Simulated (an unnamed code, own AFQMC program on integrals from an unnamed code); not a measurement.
# CH3Ge (doublet): quantum Monte Carlo beside coupled cluster at distance Ge1–C2 = 1.717 Å, cc-pVDZ

How near does AFQMC come to the top of the ladder for CH3Ge (doublet)?

Method: cc-pVDZ, frozen cores; program: unnamed code, Gaussian basis, and an in-house AFQMC program on its integrals; all values are calculated.

The runs, in order: PBE (unrestricted); r2SCAN (unrestricted); PBE0 (unrestricted); B3LYP (unrestricted); wB97M-V (unrestricted); B2PLYP (unrestricted); CCSD(T) on UHF; Phaseless AFQMC, CISD trial on UHF; CCSD(T) on ROHF; Phaseless AFQMC, CISD trial on ROHF.

**1. The system**

The geometry derives from a PBE0/def2-TZVP stationary point (not a proven minimum). One bond is set to the value named and the two fragments are kept rigid. No spin-orbit coupling is included. The filled d shell of Ge may be among the frozen orbitals whatever the setting's name suggests; the logs give the count.

5 atoms, charge 0, spin multiplicity 2.

Atoms are counted from 1 here; the program's logs count them from 0.

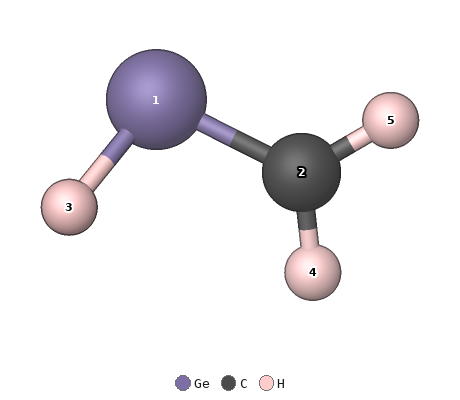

The geometry (germanium purple, carbon dark grey, hydrogen pink); atoms are numbered from 1 in the order of the file.

**2. PBE (unrestricted)**

in.yaml

```yaml
crystal:
  periodic: [false, false, false]
  atoms:
    - {symbol: Ge, position_ang: [-0.009906, 0.030801, 0.283591]}
    - {symbol: C, position_ang: [0.045889, -0.055443, -1.430334]}
    - {symbol: H, position_ang: [0.351684, -1.473937, 0.625597]}
    - {symbol: H, position_ang: [-0.405471, -0.896638, -1.956239]}
    - {symbol: H, position_ang: [0.220866, 0.811476, -2.063160]}
basis:
  gaussian: {orbitals: cc-pVDZ}
magnetization: {spin_polarized: true, initial_magnetization: 1}
hamiltonian: {xc: {name: PBE}}
output: {orbitals: {seedname: orbitals}}
```

Run with:

```bash
dft run in.yaml --threads 1 --pin off --events-out ev --progress --plain --max-ram 1382MiB
```

Standard output:

```text
Functional definition: PBE
  name "PBE"
  cite "Perdew, Burke & Ernzerhof, Phys. Rev. Lett. 77, 3865 (1996) doi:10.1103/PhysRevLett.77.3865"
  parent pbe
  parameter kappa = 0.804
  parameter beta = 0.06672455060314922
  exchange = pbe_x(kappa = kappa, mu = beta*pi^2/3)
  correlation = pbe_c(beta = beta)
729 factors; their error is unknown
mean field evaluation 1: about -57577.4046 eV, gradient 4.7e1 eV
mean field evaluation 2: about -57518.5989 eV, gradient 8.6e1 eV
mean field evaluation 4: about -57588.5440 eV, gradient 1.3e1 eV
mean field evaluation 8: about -57590.0615 eV, gradient 1.3e-1 eV
mean field evaluation 16: about -57590.0485 eV, gradient 4.9e-4 eV
mean field -57590.04850480 eV, -2116.3952466146 hartree, gradient 8.4e-5 eV, S^2 0.758664; 1 other end points of the search recorded, 0 dependent functions left out
reference -57590.04853213 eV, -2116.3952476187 hartree; 21, 20 occupied and 35, 36 virtual orbitals, 729 factors
Total energy: -57590.04853213 eV, -2116.3952476187 hartree
```

Wall time 3.1 s (1 thread of Intel Xeon Platinum 8259CL at 2.50GHz (Skylake/Cascade Lake), shared host).

From the report: ⟨S²⟩ of the determinant 0.759 (pure doublet: 0.75).

**3. r2SCAN (unrestricted)**

in.yaml: that of step 2 with these lines changed.

```diff
@@ -11,3 +11,2 @@
 magnetization: {spin_polarized: true, initial_magnetization: 1}
-hamiltonian: {xc: {name: PBE}}
-output: {orbitals: {seedname: orbitals}}
+hamiltonian: {xc: {name: r2SCAN}}
```

The command is unchanged.

Standard output:

```text
Functional definition: r2SCAN
  name "r2SCAN"
  cite "Furness, Kaplan, Ning, Perdew & Sun, J. Phys. Chem. Lett. 11, 8208 (2020) doi:10.1021/acs.jpclett.0c02405"
  cite "Furness, Kaplan, Ning, Perdew & Sun, J. Phys. Chem. Lett. 11, 9248 (2020) doi:10.1021/acs.jpclett.0c03077"
  parent r2scan
  parameter k0 = 0.174
  parameter k1 = 0.065
  parameter a1 = 4.9479
  exchange = r2scan_x(k0 = k0, k1 = k1, a1 = a1)
  correlation = r2scan_c
729 factors; their error is unknown
mean field evaluation 1: about -57588.9505 eV, gradient 4.2e1 eV
mean field evaluation 2: about -57546.3162 eV, gradient 7.7e1 eV
mean field evaluation 4: about -57598.4951 eV, gradient 9.2e0 eV
mean field evaluation 8: about -57599.2196 eV, gradient 2.4e-1 eV
mean field evaluation 16: about -57599.2132 eV, gradient 1.1e-3 eV
mean field -57599.21319168 eV, -2116.7320426453 hartree, gradient 3.6e-5 eV, S^2 0.797000; 2 other end points of the search recorded, 0 dependent functions left out
reference -57599.21320081 eV, -2116.7320429807 hartree; 21, 20 occupied and 35, 36 virtual orbitals, 729 factors
Total energy: -57599.21320081 eV, -2116.7320429807 hartree
```

It took 7 s on 1 thread of Intel Xeon Platinum 8259CL at 2.50GHz (Skylake/Cascade Lake), shared host.

From the report: ⟨S²⟩ of the determinant 0.797 (pure doublet: 0.75).

**4. PBE0 (unrestricted)**

in.yaml: that of step 3 with these lines changed.

```diff
@@ -11,2 +11,3 @@
 magnetization: {spin_polarized: true, initial_magnetization: 1}
-hamiltonian: {xc: {name: r2SCAN}}
+hamiltonian: {xc: {name: PBE0}}
+output: {orbitals: {seedname: orbitals}}
```

The command is unchanged.

Standard output:

```text
Functional definition: PBE0
  name "PBE0"
  cite "Adamo & Barone, J. Chem. Phys. 110, 6158 (1999) doi:10.1063/1.478522"
  cite "Perdew, Burke & Ernzerhof, Phys. Rev. Lett. 77, 3865 (1996) doi:10.1103/PhysRevLett.77.3865"
  parent pbe
  parameter a = 0.25
  parameter kappa = 0.804
  parameter beta = 0.06672455060314922
  exchange = (1 - a)*pbe_x(kappa = kappa, mu = beta*pi^2/3) + a*exact_x
  correlation = pbe_c(beta = beta)
589 factors; integrals over basis functions are off by at most 9.9e-4 eV
mean field evaluation 1: about -57583.4814 eV, gradient 3.8e1 eV
mean field evaluation 2: about -57562.6615 eV, gradient 6.2e1 eV
mean field evaluation 4: about -57591.4683 eV, gradient 3.7e0 eV
mean field evaluation 8: about -57591.6502 eV, gradient 3.3e-1 eV
mean field evaluation 16: about -57591.6625 eV, gradient 3.4e-3 eV
mean field -57591.66252152 eV, -2116.4545606349 hartree, gradient 3.2e-5 eV, S^2 0.788740; 2 other end points of the search recorded, 0 dependent functions left out
reference -57591.66254256 eV, -2116.4545614081 hartree; 21, 20 occupied and 35, 36 virtual orbitals, 589 factors
Total energy: -57591.66254256 eV, -2116.4545614081 hartree
```

Run time: 5.5 s. Hardware: 1 thread of Intel Xeon Platinum 8259CL at 2.50GHz (Skylake/Cascade Lake), shared host.

From the report: ⟨S²⟩ of the determinant 0.789 (pure doublet: 0.75).

**5. B3LYP (unrestricted)**

in.yaml: that of step 4 with these lines changed.

```diff
@@ -11,3 +11,2 @@
 magnetization: {spin_polarized: true, initial_magnetization: 1}
-hamiltonian: {xc: {name: PBE0}}
-output: {orbitals: {seedname: orbitals}}
+hamiltonian: {xc: {name: B3LYP}}
```

Launched as before.

Standard output (excerpt; [...] marks lines left out):

```text
Functional definition: B3LYP
  name "B3LYP"
  cite "Stephens, Devlin, Chabalowski & Frisch, J. Phys. Chem. 98, 11623 (1994) doi:10.1021/j100096a001"
  cite "Becke, Phys. Rev. A 38, 3098 (1988) doi:10.1103/PhysRevA.38.3098"
  cite "Lee, Yang & Parr, Phys. Rev. B 37, 785 (1988) doi:10.1103/PhysRevB.37.785"
  cite "Vosko, Wilk & Nusair, Can. J. Phys. 58, 1200 (1980) doi:10.1139/p80-159"
[...]
589 factors; integrals over basis functions are off by at most 9.9e-4 eV
[...]
mean field -57601.54272082 eV, -2116.8176512620 hartree, gradient 3.0e-5 eV, S^2 0.775064; 2 other end points of the search recorded, 0 dependent functions left out
reference -57601.54291055 eV, -2116.8176582347 hartree; 21, 20 occupied and 35, 36 virtual orbitals, 589 factors
Total energy: -57601.54291055 eV, -2116.8176582347 hartree
```

Run time: 5.5 s. Hardware: 1 thread of Intel Xeon Platinum 8259CL at 2.50GHz (Skylake/Cascade Lake), shared host.

From the report: ⟨S²⟩ of the determinant 0.775 (pure doublet: 0.75).

**6. wB97M-V (unrestricted)**

in.yaml: that of step 5 with these lines changed.

```diff
@@ -11,2 +11,3 @@
 magnetization: {spin_polarized: true, initial_magnetization: 1}
-hamiltonian: {xc: {name: B3LYP}}
+hamiltonian: {xc: {name: wB97M-V}}
+output: {orbitals: {seedname: orbitals}}
```

The command is unchanged.

Standard output (excerpt; [...] marks lines left out):

```text
Functional definition: wB97M-V
  name "wB97M-V"
  cite "Mardirossian & Head-Gordon, J. Chem. Phys. 144, 214110 (2016) doi:10.1063/1.4952647"
  cite "Becke, J. Chem. Phys. 107, 8554 (1997) doi:10.1063/1.475007"
  cite "Vydrov & Van Voorhis, J. Chem. Phys. 133, 244103 (2010) doi:10.1063/1.3521275"
  # Of w^i u^j: cxij and so on, Table III.
[...]
  gx(w, u) = 1 - cx + cx01*u + cx10*w
  gss(w, u) = css00 + css04*u^4 + css10*w + css20*w^2 + css43*w^4*u^3
  gos(w, u) = cos00 + cos10*w + (cos20 + cos21*u)*w^2 + (cos60 + cos61*u)*w^6
[...]
      + integral(e_c_pw_mod_opposite_spin*gos(b97_w_opposite, b97_u_opposite)) + vv10(b, c)
589 factors; integrals over basis functions are off by at most 9.9e-4 eV
181 factors; integrals over basis functions are off by at most 5.2e-6 eV
[...]
mean field -57596.22615463 eV, -2116.6222710583 hartree, gradient 4.2e-5 eV, S^2 0.786718; 2 other end points of the search recorded, 0 dependent functions left out
reference -57596.22618659 eV, -2116.6222722327 hartree; 21, 20 occupied and 35, 36 virtual orbitals, 589 factors
Total energy: -57596.22618659 eV, -2116.6222722327 hartree
```

It took 18 s on 1 thread of Intel Xeon Platinum 8259CL at 2.50GHz (Skylake/Cascade Lake), shared host.

From the report: ⟨S²⟩ of the determinant 0.787 (pure doublet: 0.75).

**7. B2PLYP (unrestricted)**

in.yaml: that of step 6 with these lines changed.

```diff
@@ -11,3 +11,3 @@
 magnetization: {spin_polarized: true, initial_magnetization: 1}
-hamiltonian: {xc: {name: wB97M-V}}
-output: {orbitals: {seedname: orbitals}}
+hamiltonian: {xc: {name: B2PLYP}}
+correlation: {electrons: outside_noble_gas}
```

Same command.

Standard output (excerpt; [...] marks lines left out):

```text
Functional definition: B2PLYP
  name "B2PLYP"
  cite "Grimme, J. Chem. Phys. 124, 034108 (2006) doi:10.1063/1.2148954"
  cite "Becke, Phys. Rev. A 38, 3098 (1988) doi:10.1103/PhysRevA.38.3098"
  cite "Lee, Yang & Parr, Phys. Rev. B 37, 785 (1988) doi:10.1103/PhysRevB.37.785"
[...]
589 factors; integrals over basis functions are off by at most 9.9e-4 eV
[...]
mean field -57585.49778299 eV, -2116.2280106725 hartree, gradient 7.7e-6 eV, S^2 0.854528; 3 other end points of the search recorded, 0 dependent functions left out
15 core orbitals not correlated: weight in the atoms' cores, before any rotation towards them, 0.998 or more for the frozen orbitals, at most 0.002 for the correlated occupied ones
reference -57585.49790635 eV, -2116.2280152058 hartree; 6, 5 occupied and 35, 36 virtual orbitals, 589 factors
second order -6.93331870 eV of doubles, -0.00000000 eV of singles
Total energy: -57587.36990240 eV, -2116.2968097918 hartree
```

It took 6.5 s on 1 thread of Intel Xeon Platinum 8259CL at 2.50GHz (Skylake/Cascade Lake), shared host.

From the report: ⟨S²⟩ of the determinant 0.855 (pure doublet: 0.75).

**8. CCSD(T) on UHF**

in.yaml: that of step 7 with these lines changed.

```diff
@@ -11,3 +11,2 @@
 magnetization: {spin_polarized: true, initial_magnetization: 1}
-hamiltonian: {xc: {name: B2PLYP}}
-correlation: {electrons: outside_noble_gas}
+correlation: {method: ccsd_t, electrons: outside_noble_gas, hamiltonian_folder: ham}
```

The command is unchanged.

Standard output (excerpt; [...] marks lines left out):

```text
Functional definition: HF
  name "HF"
  cite "Fock, Z. Phys. 61, 126 (1930) doi:10.1007/BF01340294"
  parent pbe
[...]
589 factors; integrals over basis functions are off by at most 9.9e-4 eV
[...]
mean field -57547.99743305 eV, -2114.8498982309 hartree, gradient 1.4e-6 eV, S^2 1.039477; 7 other end points of the search recorded, 0 dependent functions left out
determinant -57547.99743305 eV, -2114.8498982309 hartree, with singles and doubles -57554.35110186 eV, -2115.0833912532 hartree
determinant -57547.59632900 eV, -2114.8351579289 hartree, with singles and doubles -57554.21119134 eV, -2115.0782496364 hartree
determinant -57547.48525978 eV, -2114.8310762103 hartree, with singles and doubles -57554.33486124 eV, -2115.0827944211 hartree
determinant -57546.72999849 eV, -2114.8033208701 hartree, with singles and doubles -57553.00012528 eV, -2115.0337437795 hartree
determinant -57545.58030640 eV, -2114.7610704649 hartree, with singles and doubles -57551.60951587 eV, -2114.9826398262 hartree
determinant -57547.99743305 eV, -2114.8498982309 hartree, with singles and doubles -57554.37903718 eV, -2115.0844178570 hartree
determinant -57547.59632900 eV, -2114.8351579289 hartree, with singles and doubles -57554.26993094 eV, -2115.0804082767 hartree
determinant -57547.48525978 eV, -2114.8310762103 hartree, with singles and doubles -57554.34858653 eV, -2115.0832988164 hartree
15 core orbitals not correlated: weight in the atoms' cores, before any rotation towards them, 0.998 or more for the frozen orbitals, at most 0.002 for the correlated occupied ones
reference -57547.99743305 eV, -2114.8498982309 hartree; 6, 5 occupied and 35, 36 virtual orbitals, 589 factors
second order -5.21952925 eV of doubles, -0.00000000 eV of singles
cycle   1  -6.38159823 eV  change    5.9e-6 eV  update   4.3e-6
cycle   2  -6.38159215 eV  change    6.1e-6 eV  update   3.2e-6
perturbative correction -0.22466107 eV, -0.0082561419 hartree
Total energy: -57554.60368627 eV, -2115.0926735588 hartree
```

Wall time 23 s (1 thread of Intel Xeon Platinum 8259CL at 2.50GHz (Skylake/Cascade Lake), shared host).

From the report: ⟨S²⟩ of the determinant 1.039 (pure doublet: 0.75); correlation -6.6063 eV; T1 0.066; largest double amplitude 0.14.

This run also writes the integrals to the folder ham.

(Part 1 of 2 ends here.)
